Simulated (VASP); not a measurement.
# SiSnGe with optB86b-vdW: from relaxation to properties, part 3 of 6

Wanted: the relaxed cell of SiSnGe and its properties. The cell is invented: it takes the structure of a Materials Project entry for SrSiGe (space group 187 there), with some of its atoms replaced by other elements, volume scaled by an estimate. It may not be a known or stable phase.

VASP 6.6.1, plane waves and PAW; the level of theory is named at each step.

Still holding for the runs below: The k-mesh is coarse for a metal.

So far. Step 2 (Rough relaxation of the start cell): It ends with forces that vanish by symmetry and a pressure of 0.09 GPa. Step 3 (Relaxing cell and atoms (optB86b-vdW)): It ends with forces that vanish by symmetry and a pressure of 0.05 GPa. The relaxed cell has a = 4.683, c = 3.264 Å (conventional setting).

### Step 4. Second relaxation

Level of this step: optB86b-vdW; plane waves and PAW (Sn_d, Ge_d, Si); invented cell (VASP).

A relaxation keeps the plane waves of the cell it began with, so it is repeated from the new cell, on a basis made for it. The mesh changes with the cell too.

File INCAR:

```
SYSTEM = SiSnGe
PREC = Accurate
ENCUT = 410
EDIFF = 1E-06
NELM = 100
ISMEAR = 0
SIGMA = 0.05
LREAL = .FALSE.
ALGO = Normal
GGA = MK
AGGAC = 0
LUSE_VDW = .TRUE.
PARAM1 = 0.1234
PARAM2 = 1
LASPH = .TRUE.
NBANDS = 22
LORBIT = 11
LWAVE = .FALSE.
LCHARG = .FALSE.
IBRION = 2
NSW = 60
ISIF = 3
EDIFFG = -0.01
```

File POSCAR:

```
SiSnGe
1.0
    4.6828230043      0.0000000000      0.0000000000
   -2.3414115022      4.0554437214      0.0000000000
    0.0000000000      0.0000000000      3.2641838224
Sn Ge Si
1 1 1
Direct
    0.6666666700      0.3333333300      0.0000000000
    0.0000000000      0.0000000000      0.5000000000
    0.3333333300      0.6666666700      0.5000000000
```

File KPOINTS:

```
Automatic mesh
0
Gamma
6 6 7
0 0 0
```

Potentials, in the order of the species: Sn_d, Ge_d and Si (PBE family, release 64).

Command:

```
mpirun -np 1 vasp_std
```

Output:

```text
[... set-up lines as in an earlier step ...]
 entering main loop
       N       E                     dE             d eps       ncg     rms          rms(c)
DAV:   1     0.225847368682E+03    0.22585E+03   -0.13996E+04  1370   0.255E+03
DAV:   2     0.265532237864E+02   -0.19929E+03   -0.19271E+03  1244   0.563E+02
DAV:   3    -0.403776123621E+01   -0.30591E+02   -0.30065E+02  1460   0.150E+02
DAV:   4    -0.510629641886E+01   -0.10685E+01   -0.10653E+01  1438   0.315E+01
DAV:   5    -0.513267389289E+01   -0.26377E-01   -0.26374E-01  1488   0.527E+00    0.260E+00
DAV:   6    -0.506200509136E+01    0.70669E-01   -0.87202E-02  1580   0.316E+00    0.146E+00
DAV:   7    -0.504699587144E+01    0.15009E-01   -0.44946E-02  1448   0.179E+00    0.331E-01
DAV:   8    -0.504582281616E+01    0.11731E-02   -0.53220E-03  1442   0.717E-01    0.884E-02
DAV:   9    -0.504580743329E+01    0.15383E-04   -0.50566E-04  1516   0.172E-01    0.541E-02
DAV:  10    -0.504580767376E+01   -0.24047E-06   -0.58347E-05  1632   0.717E-02    0.223E-02
DAV:  11    -0.504580975334E+01   -0.20796E-05   -0.83951E-06  1504   0.316E-02    0.413E-03
DAV:  12    -0.504580936757E+01    0.38577E-06   -0.99685E-07   798   0.138E-02
   1 F= -.50458094E+01 E0= -.50444540E+01  d E =-.504581E+01
 curvature:   0.00 expect dE= 0.000E+00 dE for cont linesearch  0.000E+00
 trial: gam= 0.00000 g(F)=  0.290E-43 g(S)=  0.114E-01 ort = 0.000E+00 (trialstep = 0.100E+01)
 search vector abs. value=  0.114E-01
 bond charge predicted
       N       E                     dE             d eps       ncg     rms          rms(c)
DAV:   1    -0.510374354803E+01   -0.57934E-01   -0.10748E+00  1590   0.975E+00    0.122E+00
DAV:   2    -0.507204724020E+01    0.31696E-01   -0.31124E-02  1518   0.200E+00    0.729E-01
DAV:   3    -0.505708696797E+01    0.14960E-01   -0.22940E-02  1892   0.152E+00    0.965E-02
DAV:   4    -0.505702451762E+01    0.62450E-04   -0.27603E-03  1370   0.579E-01    0.489E-02
DAV:   5    -0.505701450791E+01    0.10010E-04   -0.12244E-04  1842   0.106E-01    0.190E-02
DAV:   6    -0.505701170502E+01    0.28029E-05   -0.11431E-05  1406   0.366E-02    0.425E-03
DAV:   7    -0.505701161606E+01    0.88960E-07   -0.77512E-07   826   0.114E-02
   2 F= -.50570116E+01 E0= -.50564189E+01  d E =-.112022E-01
[...]
3 F= -.50706433E+01 E0= -.50703997E+01  d E =-.248339E-01
[...]
4 F= -.50705494E+01 E0= -.50702836E+01  d E =-.247401E-01
[...]
5 F= -.50706525E+01 E0= -.50704048E+01  d E =-.248431E-01
[...]
6 F= -.50698088E+01 E0= -.50694321E+01  d E =0.843664E-03
[...]
7 F= -.50716327E+01 E0= -.50713921E+01  d E =-.980189E-03
[...]
8 F= -.50718083E+01 E0= -.50715765E+01  d E =-.175643E-03
 trial-energy change:   -0.000176  1 .order   -0.000126   -0.000362    0.000110
 step:   1.1863(harm=  1.0720)  dis= 0.00000  next Energy=    -5.071817 (dE=-0.184E-03)
 bond charge predicted
       N       E                     dE             d eps       ncg     rms          rms(c)
DAV:   1    -0.507188135880E+01   -0.72263E-04   -0.14886E-03  1432   0.466E-01    0.485E-02
DAV:   2    -0.507182916801E+01    0.52191E-04   -0.85468E-05  1500   0.135E-01    0.268E-02
DAV:   3    -0.507180873078E+01    0.20437E-04   -0.41596E-05  1658   0.898E-02    0.476E-03
DAV:   4    -0.507180761050E+01    0.11203E-05   -0.46386E-06  1192   0.297E-02    0.181E-03
DAV:   5    -0.507180747043E+01    0.14008E-06   -0.19262E-07   640   0.538E-03
   9 F= -.50718075E+01 E0= -.50715759E+01  d E =-.174806E-03
 curvature:  -0.48 expect dE=-0.439E-05 dE for cont linesearch -0.224E-05
 trial: gam=-0.11697 g(F)=  0.478E-44 g(S)=  0.912E-05 ort = 0.351E-04 (trialstep = 0.136E+01)
 search vector abs. value=  0.454E-05
 reached required accuracy - stopping structural energy minimisation
```

Wall time 6.7 min (1 MPI rank of AMD EPYC 7R43, shared host); peak memory 0.33 GiB.

From OUTCAR (step 4):

```text
  LATTYP: Found a hexagonal cell.
 ALAT       =     4.6828230043
 C/A-ratio  =     0.6970547081

The static configuration has the point symmetry D_3h.

 Found     28 irreducible k-points:

   k-points           NKPTS =     28   k-points in BZ     NKDIM =     28   number of bands    NBANDS=     22

   dimension x,y,z NGX =    32 NGY =   32 NGZ =   24
   dimension x,y,z NGXF=    64 NGYF=   64 NGZF=   48

   ENCUT  =  410.0 eV  30.13 Ry    5.49 a.u.   7.73  7.73  5.39*2*pi/ulx,y,z

   NELECT =      32.0000    total number of electrons

 E-fermi :   7.6785

 k-point     1 :       0.0000    0.0000    0.0000
  band No.  band energies     occupation
    ...
     14       5.0433      2.00000
     15       5.0433      2.00000
     16       5.6590      2.00000
     17       5.6590      2.00000
     18       7.5880      1.98954
     19      11.6510      0.00000
     20      13.6437      0.00000
     21      15.5475      0.00000
     22      16.7584      0.00000

 k-point     2 :       0.1667    0.0000    0.0000
  band No.  band energies     occupation
    ...
     12       1.6942      2.00000
     13       2.8872      2.00000
     14       3.9895      2.00000
     15       6.0009      2.00000
     16       7.1916      2.00000
     17       7.8601      0.00000
     18       8.0764      0.00000
     19      12.0362      0.00000
     20      12.9880      0.00000
     21      14.7198      0.00000
    ...

Total vdW correction in eV:      5.2500028

  Total       -0.0102335     -0.0102335     -0.0189064      0.0000000      0.0000000     -0.0000000
  in kB       -0.2626880     -0.2626880     -0.4853145      0.0000000      0.0000000     -0.0000000
  external PRESSURE =      -0.3368968 kB  Pullay stress =       0.0000000 kB

  energy-cutoff  :      410.00
  volume of cell :       62.42
      direct lattice vectors                 reciprocal lattice vectors
     4.594642354  0.000000000 -0.000000000     0.217644796  0.125657281  0.000000000
    -2.297321177  3.979077036  0.000000000    -0.000000000  0.251314561  0.000000000
     0.000000000 -0.000000000  3.413988776     0.000000000 -0.000000000  0.292912504

 POSITION                                       TOTAL-FORCE (eV/Angst)
 -----------------------------------------------------------------------------------
      2.29732      1.32636      3.41399         0.000000      0.000000     -0.000000
      0.00000     -0.00000      1.70699         0.000000     -0.000000      0.000000
     -0.00000      2.65272      1.70699        -0.000000     -0.000000      0.000000
 -----------------------------------------------------------------------------------
    total drift:                               -0.000013      0.000007      0.000000

  FREE ENERGIE OF THE ION-ELECTRON SYSTEM (eV)
  ---------------------------------------------------
  free  energy   TOTEN  =        -5.0718074704 eV

  energy  without entropy=       -5.0713442426  energy(sigma->0) =       -5.07157586

Total vdW correction in eV:      5.2500036

 total charge
# of ion       s       p       d       tot
------------------------------------------
    1        1.298   0.868  10.000  12.166
    2        1.249   0.977  10.028  12.254
    3        0.868   0.679   0.000   1.547
--------------------------------------------------
tot          3.415   2.524  20.028  25.968

[... 2 parts as in an earlier step ...]

[... 7 further parts left out ...]
```

Step by step:

| step | energy less that of the first step (eV) | largest force (eV/Å) | pressure (GPa) | volume (Å³) |
| --- | --- | --- | --- | --- |
| 1 | 0.0000 | 0.0000 | 0.24 | 61.99 |
| 2 | -0.0112 | 0.0000 | -0.03 | 62.26 |
| 3 | -0.0248 | 0.0000 | -0.63 | 63.00 |
| 4 | -0.0247 | 0.0000 | -0.57 | 62.95 |
| 5 | -0.0248 | 0.0000 | -0.61 | 62.98 |
| 6 | -0.0240 | 0.0000 | 0.56 | 61.94 |
| 7 | -0.0258 | 0.0000 | -0.11 | 62.54 |
| 8 | -0.0260 | 0.0000 | 0.06 | 62.39 |
| 9 | -0.0260 | 0.0000 | -0.03 | 62.42 |

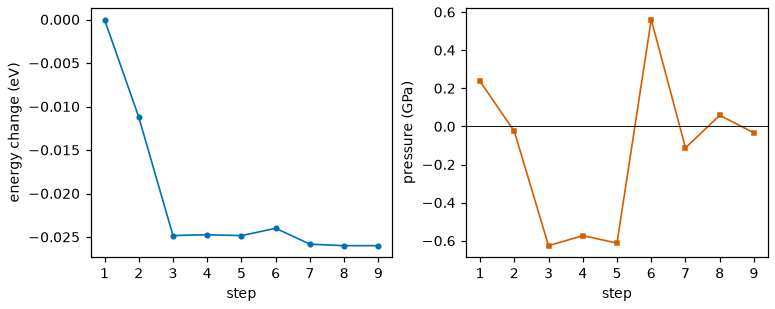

Energy and pressure along the relaxation.

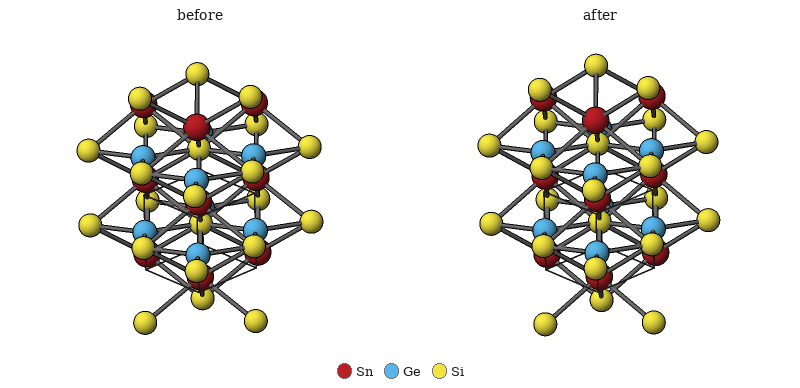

Before and after, at one scale.

| conventional cell, symmetrised | before | after | change |
| --- | --- | --- | --- |
| a (Å) | 4.683 | 4.595 | -1.9 % |
| b (Å) | 4.683 | 4.595 | -1.9 % |
| c (Å) | 3.264 | 3.414 | +4.6 % |
| volume (Å³/atom) | 20.66 | 20.81 | +0.7 % |

The relaxed structure:

```
Sn Ge Si
1.0
     4.59464    0.00000    0.00000
    -2.29732    3.97908    0.00000
     0.00000    0.00000    3.41399
Sn Ge Si
1 1 1
Cartesian
  2.2973 1.3264 0.0000
  0.0000 0.0000 1.7070
  0.0000 2.6527 1.7070
```

Numbers from this step:

| Property | Result |
| --- | --- |
| irreducible k-points | 28 |
| free energy (TOTEN) | -5.072 eV |
| energy at zero smearing | -5.072 eV |
| Fermi energy | 7.678 eV |
| pressure | -0.03369 GPa |
| SCF cycles over all ionic steps | 60 |

It ends with forces that vanish by symmetry and a pressure of -0.03 GPa.

### Step 5. Density, ELF and potential (optB86b-vdW)

The relaxed cell gets a fresh self-consistent run, on a basis set for its own volume, to fix the density and to check the remaining stress.

Changes to INCAR since step 4:

```diff
@@ -18,6 +18,5 @@
 LWAVE = .FALSE.
-LCHARG = .FALSE.
-IBRION = 2
-NSW = 60
-ISIF = 3
-EDIFFG = -0.01
+LCHARG = .TRUE.
+ISIF = 2
+LELF = .TRUE.
+LVHAR = .TRUE.
```

File POSCAR:

```
SiSnGe
1.0
    4.5946423539      0.0000000000      0.0000000000
   -2.2973211770      3.9790770359      0.0000000000
    0.0000000000      0.0000000000      3.4139887757
Sn Ge Si
1 1 1
Direct
    0.6666666700      0.3333333300      0.0000000000
    0.0000000000      0.0000000000      0.5000000000
    0.3333333300      0.6666666700      0.5000000000
```

KPOINTS is that of step 4.

Command:

```
mpirun -np 1 vasp_std
```

Output:

```text
[... set-up lines as in an earlier step ...]
 entering main loop
       N       E                     dE             d eps       ncg     rms          rms(c)
DAV:   1     0.226485892290E+03    0.22649E+03   -0.14246E+04  1344   0.261E+03
DAV:   2     0.261340889267E+02   -0.20035E+03   -0.19415E+03  1244   0.553E+02
DAV:   3    -0.404755828607E+01   -0.30182E+02   -0.29742E+02  1478   0.148E+02
DAV:   4    -0.514626516238E+01   -0.10987E+01   -0.10969E+01  1436   0.321E+01
DAV:   5    -0.517372084259E+01   -0.27456E-01   -0.27455E-01  1622   0.536E+00    0.267E+00
DAV:   6    -0.509135008310E+01    0.82371E-01   -0.99149E-02  1514   0.328E+00    0.152E+00
DAV:   7    -0.507371100766E+01    0.17639E-01   -0.54270E-02  1452   0.188E+00    0.340E-01
DAV:   8    -0.507252803247E+01    0.11830E-02   -0.69164E-03  1412   0.807E-01    0.986E-02
DAV:   9    -0.507251853446E+01    0.94980E-05   -0.59220E-04  1482   0.200E-01    0.580E-02
DAV:  10    -0.507251522903E+01    0.33054E-05   -0.72373E-05  1566   0.828E-02    0.243E-02
DAV:  11    -0.507251755215E+01   -0.23231E-05   -0.13756E-05  1508   0.413E-02    0.504E-03
DAV:  12    -0.507251700810E+01    0.54405E-06   -0.20032E-06   988   0.180E-02
   1 F= -.50725170E+01 E0= -.50722854E+01  d E =-.463231E-03
```

Elapsed: 52 s, on 1 MPI rank; peak memory 0.29 GiB.

OUTCAR, selected parts (step 5):

```text
   ENCUT  =  410.0 eV  30.13 Ry    5.49 a.u.   7.59  7.59  5.64*2*pi/ulx,y,z

   NELECT =      32.0000    total number of electrons

 E-fermi :   7.6785

 k-point     1 :       0.0000    0.0000    0.0000
  band No.  band energies     occupation
    ...
     14       5.0432      2.00000
     15       5.0432      2.00000
     16       5.6590      2.00000
     17       5.6590      2.00000
     18       7.5881      1.98948
     19      11.6507      0.00000
     20      13.6439      0.00000
     21      15.5477      0.00000
     22      16.7582      0.00000

Total vdW correction in eV:      5.2500243

  Total       -0.0101134     -0.0101134     -0.0041331      0.0000000      0.0000000      0.0000000
  in kB       -0.2596042     -0.2596042     -0.1060951      0.0000000      0.0000000      0.0000000
  external PRESSURE =      -0.2084345 kB  Pullay stress =       0.0000000 kB

 POSITION                                       TOTAL-FORCE (eV/Angst)
 -----------------------------------------------------------------------------------
      2.29732      1.32636      0.00000         0.000000     -0.000000      0.000000
      0.00000      0.00000      1.70699        -0.000000     -0.000000      0.000000
     -0.00000      2.65272      1.70699        -0.000000      0.000000      0.000000
 -----------------------------------------------------------------------------------
    total drift:                               -0.000014      0.000008      0.000000

  FREE ENERGIE OF THE ION-ELECTRON SYSTEM (eV)
  ---------------------------------------------------
  free  energy   TOTEN  =        -5.0725170081 eV

  energy  without entropy=       -5.0720537771  energy(sigma->0) =       -5.07228539

Total vdW correction in eV:      5.2500207

[... 3 parts as in an earlier step ...]

[... 13 further parts left out ...]
```

Numbers from this step:

```
SCF cycles          : 12
free energy (TOTEN) : -5.073 eV
pressure            : -0.02084 GPa
```

Valence electrons inside each PAW sphere by angular momentum. Sphere charges, by row:

| atom | s (e) | p (e) | d (e) | tot (e) |
| --- | --- | --- | --- | --- |
| Sn1 | 1.298 | 0.868 | 10 | 12.17 |
| Ge2 | 1.249 | 0.977 | 10.03 | 12.25 |
| Si3 | 0.868 | 0.679 | 0 | 1.547 |

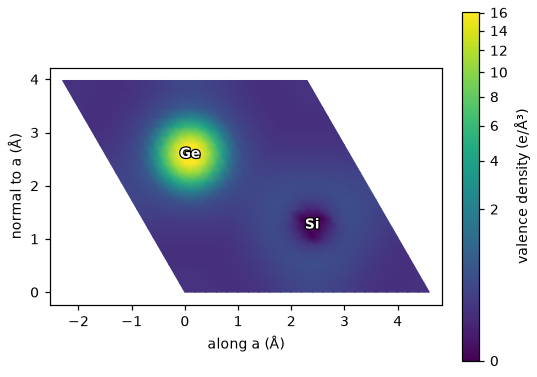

Valence density in the ab plane at fractional z = 0.500, with atoms of Ge and Si within 0.2 Å of it. It is the smooth field of the valence electrons, not physical close to the nuclei. The map starts off the cell's origin, so that atoms lie inside it. The colour scale is stretched toward low values.

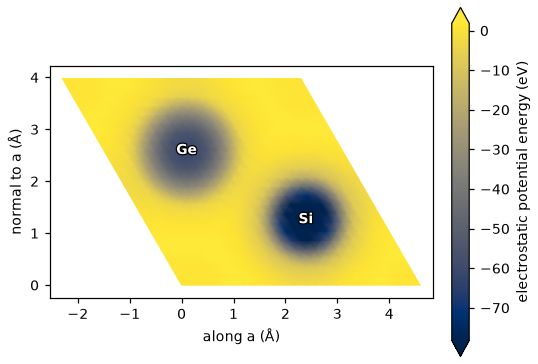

Electrostatic potential energy in the ab plane at fractional z = 0.500, with atoms of Ge and Si within 0.2 Å of it. With pseudopotentials it is smooth inside the atoms' cores, unlike the true potential. The map starts off the cell's origin, so that atoms lie inside it.

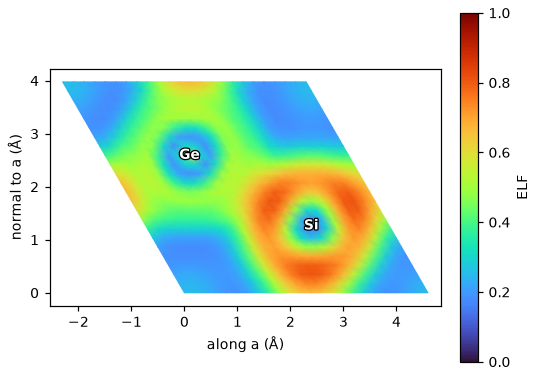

ELF in the ab plane at fractional z = 0.500, with atoms of Ge and Si within 0.2 Å of it. It is the smooth field of the valence electrons, not physical close to the nuclei. The map starts off the cell's origin, so that atoms lie inside it.

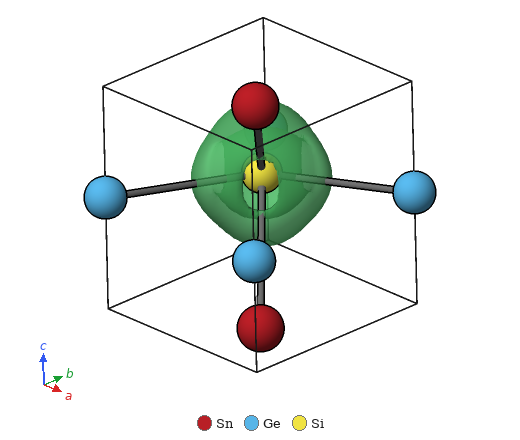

Surface of ELF = 0.73. Bonds to atoms that aren't drawn are left out.

In this run the pressure is -0.02 GPa, small enough to go on.

(Continued in part 4 of 6.)

[Lines on the potential files, build, host, timing and source positions are cut from VASP's logs without a mark.]

[Logs are printed without paths, hosts, clocks, repeated set-up lines and the standing remarks that a program may print on its own settings, such as how far it seeks lower states.]

[Hosts, paths, dates, database ids (printed as entryN), source tags and the programs' standing remarks are cut or masked in the printed files.]

[A measured line is paired with the nearest computed mode of its activity, which favours agreement.]

[In band tables of VASP the shares of atoms and orbitals are scaled to a sum of 1 inside the atoms' spheres.]
